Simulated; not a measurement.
# H_i (antibonding, by N) in GaN (P6_3mc), charge −1, part 2 of 2

Aim: the structure, spin and electronic states of H_i (antibonding, by N) in GaN (P6_3mc) with charge −1. The model is a cell of 72 host atoms with 1 H put in.

Plane-wave PAW DFT, r2SCAN; relaxation and single points of a defect supercell at fixed charge in a uniform background.

So far: The structure; Geometry, r2SCAN.

## Step 3: Single point on the relaxed structure

Level of this step: plane-wave PAW DFT, r2SCAN; single point of a charged defect supercell on the structure relaxed with r2SCAN; PAW set soft_1.

Defect states can disperse in a cell of this size, so the energy is taken again at a 2×2×2 shifted mesh, on the relaxed structure. This run also reports how far each state near the gap is spread.

The sampling is now a 2×2×2 shifted mesh.

Input file qm1.point/input.yaml:

```yaml
crystal:
  checkpoint: "../qm1.relax.run"
  host: checkpoint
total_charge: -1
basis:
  ecutwfc: 500
  xc_grid: 2
hamiltonian:
  xc: r2scan
  pseudopotentials: { kind: paw, paw: { folder: soft_1 } }
kpoints:
  mp_grid: { grid: [2, 2, 2], shift: [0.5, 0.5, 0.5] }
scf:
  occupations: { method: fermi_dirac, width: 0.01 }
  max_iter: 60
output:
  forces: true
  eigenvalues: true
  charged_corrections:
    epsilon: [5.83, 5.83, 6.02]
    static_epsilon: [10.1, 10.1, 11.19]
    defect_position: [0.614274, 0.561881, 0.405413]
  eigenstates: { localisation: true }
  populations: true
  band_densities: [{ bands: [v1, v1] }, { bands: [c1, c1] }]
  write_density: true
  write_potential: true
  volumetric_format: npy
  elf: true
checkpoint:
  read: "../qm1.relax.run"
  write: "../qm1.point.run"
  compress: false
  write_wavefunctions: false
  write_every: 100000
```

On the command line:

```bash
$ dft run input.yaml --threads 8 --pin off --max-ram 15073MiB --backend cpu --events-out ev --progress --plain --runs-dir out
```

Numbers of over 12 decimals in the logs are rounded to 6 here.

Output:

```text
[...]
crystal.checkpoint: the structure is that of <dir>, a `relax` run, at its step 14: its result, under r2scan at a charge of -1 e; 73 atoms read, 0 with a starting moment; crystal.structure_sha256 for this input is
[...]
Crystal: 73 atoms, lattice volume = 856.248 Å³
Basis set: ecut = 500 eV, 21801 PW (Γ), exchange–correlation on 144×144×160 points (8 copies of the dense FFT grid, shifted against one another)
Bands: 398, of which v1, the nominal top of the filled ones, is band 325 counted from 1 (324 counted from 0)
Symmetry: 1 space group operations
[...]
k-points: 4 of 8 (time reversal used)
[...]
SCF iter   8: F=-150350.557995 eV  HF=-150350.557995 eV  |F-HF|=7.28e-10  |Δ(HF+E_count)|=   1.61e-8  Δρ=1.95e-6  dr2=1.92e-8  dr2_τ=7.65e-10  ethr=1.54e-11  ⟨swp⟩=9.2  Hψ=11146  notcnv=0
SCF 1 converged in 8 iterations: F = -150350.557995 eV  dr2 = 1.92e-8
[...]
SCF converged after 8 iterations
Free energy (F): -150350.557995 eV
[...]
Internal energy: -150350.557995 eV  (E = F + TS)
E sigma→0 (E₀):  -150350.557995 eV
Fermi energy:    11.498305 eV
[...]
--- Forces (eV/Å), atoms counted from 1 ---
  atom   1  Ga    -0.01228058     0.00578407    -0.07729992
  atom   2  Ga    -0.06087107     0.01912635     0.02980977
  [... 30 atoms left out ...]
  atom  33  Ga    -0.01249512     0.02905408    -0.05234677
  atom  34  Ga    -0.05555740     0.09536381     0.00164627
  atom  35  N     -0.04756800    -0.19241998     0.05704342
  atom  36  N     -0.01204820    -0.00055179    -0.02484245
  [... 6 atoms left out ...]
  atom  43  N     -0.01563826     0.02092730     0.01546351
  [... 14 atoms left out ...]
  atom  58  Ga     0.12943968     0.15682048     0.01073817
  [... 1 atom left out ...]
  atom  60  N     -0.00722746    -0.01586326    -0.02022202
  [... 5 atoms left out ...]
  atom  66  Ga    -0.00585183    -0.00538706     0.01393475
  atom  67  N     -0.03981116     0.01782676    -0.05856002
  [... 5 atoms left out ...]
  atom  73  H      0.04042883     0.02011332     0.03940481
  max |Σ_I F_I| component: 4.53e-3 eV/Å
[...]
F Makov-Payne    = n/a  (the rows are of the electrons' constant alone; dft place-levels tells what screens the charge)
[...]
--- Band table (eV) ---
[...]
[... further k-points left out ...]
--- Löwdin populations: 73 sites ---
  site symbol       q [e]
     0     Ga     12.1707
     1     Ga     12.1736
  [... 30 atoms left out ...]
    32     Ga     12.1572
    33     Ga     12.2048
    34      N      5.7463
    35      N      5.8181
  [... 6 atoms left out ...]
    42      N      5.8195
  [... 14 atoms left out ...]
    57     Ga     12.2158
  [... 1 atom left out ...]
    59      N      5.8179
  [... 5 atoms left out ...]
    65     Ga     12.1861
    66      N      5.8186
  [... 5 atoms left out ...]
    72      H      0.7681
  spilling = 0.001778 (of n_electrons = 650.000000)
--- Band densities, each state counted as filled ---
  window                                       electrons  max residual (eV)  cut levels
  bands: [v1, v1]                               2.000000             3.2e-9           0
  bands: [c1, c1]                               2.000000             1.3e-4           0
```

Elapsed: 2 min, on 8 threads of Arm Neoverse V1, shared host; peak memory 7.7 GiB; 16 min of CPU time.

Under r2SCAN at a 2×2×2 shifted mesh the largest force component on this structure is 0.29 eV/Å, so it isn't at rest in these settings.

States next to the filling edge at the first k-point, on the run's own zero (eigenstates.tsv). The participation number counts the atoms that a state is spread over, of 73; bands count from 0.

```
spin  band  energy (eV)  occupation  participation  largest share on  share
both   319        8.256        2.00           43.7               N43   0.04
both   320        8.312        2.00           34.5               N67   0.09
both   321        8.347        2.00           38.6               N60   0.07
both   322        8.503        2.00           44.4               N67   0.05
both   323        8.595        2.00           36.0               N43   0.08
both   324       11.029        2.00            6.8              Ga26   0.34
both   325       12.461        0.00           68.6              Ga26   0.02
both   326       13.060        0.00           55.3              Ga34   0.04
both   327       13.277        0.00           63.6               N28   0.03
both   328       13.495        0.00           61.6              Ga58   0.03
both   329       13.605        0.00           61.7               N12   0.03
```

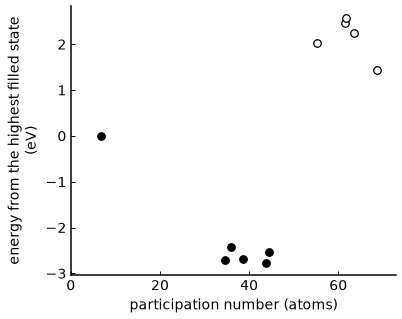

States next to the filling edge at the first k-point: energy against spread. Filled marks are occupied, open marks empty.

Under r2SCAN at the first k-point of a 2×2×2 shifted mesh, the highest filled state is spread over 7 of 73 atoms, and the lowest empty one, 1.43 eV above it, is spread over 69 of 73 atoms.

Valence electrons by atom (Löwdin), nearest atoms first, with the excess over far atoms of the same element, which can also hold differences between inequivalent host sites (the log counts sites from 0):

```
atom  distance from the centre (Å)  electrons  excess
 N35                          0.21      5.746  -0.069
 H73                          0.87      0.768       -
Ga58                          1.90     12.216   0.043
Ga34                          1.91     12.205   0.032
Ga33                          2.06     12.157  -0.016
 N67                          2.51      5.819   0.004
 N43                          2.52      5.819   0.005
 N60                          2.88      5.818   0.003
```

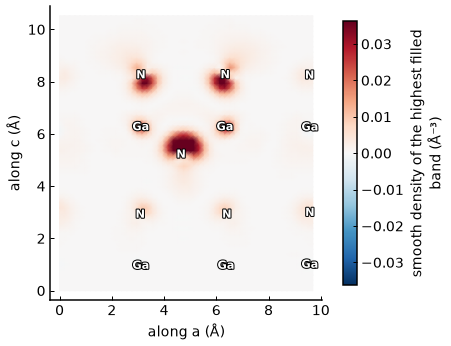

Smooth density of the highest filled band in the ac plane at fractional y = 0.562, through the centre, with atoms of Ga and N within 0.45 Å of it.

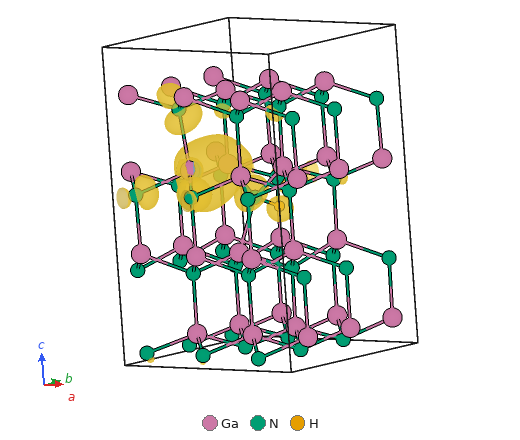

Surfaces of smooth density of the highest filled band = ±0.037 Å⁻³, which hold about 50 % of the integral of its size. The two colours are the two signs.

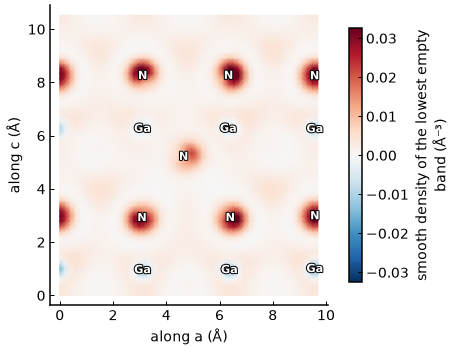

Smooth density of the lowest empty band in the ac plane at fractional y = 0.562, through the centre, with atoms of Ga and N within 0.45 Å of it.

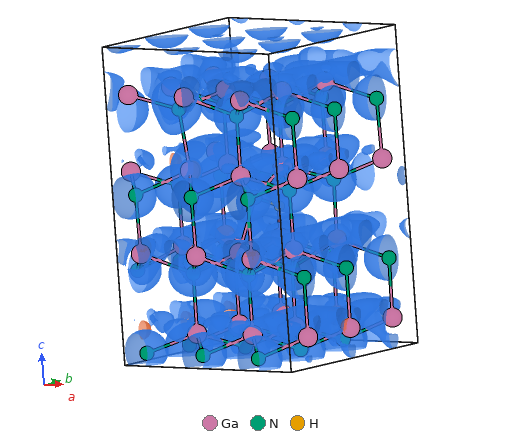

Surfaces of smooth density of the lowest empty band = ±0.0033 Å⁻³, which hold about 50 % of the integral of its size. The two colours are the two signs.

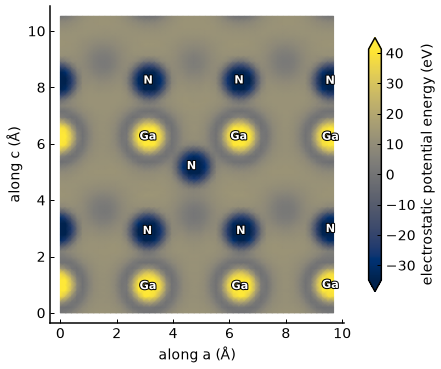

Electrostatic potential energy in the ac plane at fractional y = 0.562, through the centre, with atoms of Ga and N within 0.45 Å of it. With pseudopotentials it is smooth inside the atoms' cores, unlike the true potential.

From the caveats of place-levels on the r2SCAN run of this state at a 2×2×2 shifted mesh, each cut to its opening words:

- charge −1: a band-filling correction moves a carrier to the host's band edge, which changes its energy by -0.278 eV
- charge −1: its displacements don't fall off away from the defect: farther atoms stand 0.022 Å off the host's places

## Step 4: Summary of results

| Quantity | Value |
| --- | --- |
| charge | −1 |
| total moment | none, the run has no spin polarisation |
| energy gained in the first finished relaxation of this state as set up | 3.18 eV, from the start as set up |
| largest displacement from the places given at the start | 0.88 Å |
| neighbours of H73 | N 1.03, N 2.14, N 2.17, Ga 2.21, Ga 2.27, Ga 2.30, Ga 2.32, Ga 2.34 Å |
| highest filled state at the first k-point | spread over 7 of 73 atoms |
| lowest empty state at the first k-point | 1.43 eV above it, spread over 69 of 73 atoms |

What this shows: At charge −1 the cell relaxes by 3.18 eV from its start (a figure that depends in part on that start) in its first finished relaxation; after the last one (r2SCAN) atoms stand up to 0.88 Å from the places given at the start; at the first k-point the highest filled state is spread over 7 of 73 atoms and the lowest empty one lies 1.43 eV above it. place-levels (r2SCAN) holds charge −1 at 0 μB, and puts (0/−1) at 2.82 eV (with band filling) (no change of the lowest state) above the valence top, with a gap of 2.04 eV. The energy fell by 3.183 eV from the randomly displaced start; against the sites as typed, N35 ends farthest off, by 0.88 Å, once the mean shift is taken out. H73 ends 0.87 Å from where it was put, so the defect's name tells the start alone. Against a neutral run at the same places, place-levels reads the difference in charge as narrow (1.43 Å where it is widest against the cell, wide from 1.45 Å); the carrier so read can be that of either run. Under r2SCAN at a 2×2×2 shifted mesh, the place-levels run that reads this state adds a band-filling term of -0.28 eV, which it does where it finds carriers beyond a band edge of the host. Keep in mind: r2SCAN makes the gap too small and tends to spread out bound carriers; force components of up to 0.29 eV/Å remain in a run at the final settings.

[Logs are printed without paths, hosts, clocks, repeated set-up lines and the standing remarks that a program may print on its own settings, such as how far it seeks lower states.]

[Hosts, paths, dates, database ids (printed as entryN), source tags and the programs' standing remarks are cut or masked in the printed files.]

[A defect's name tells the site on which it was built; relaxed atoms can leave that site.]

[For some hosts the program warned that the k-mesh of the response run may be too coarse for force constants and the static dielectric constant; such warnings are not shown here.]
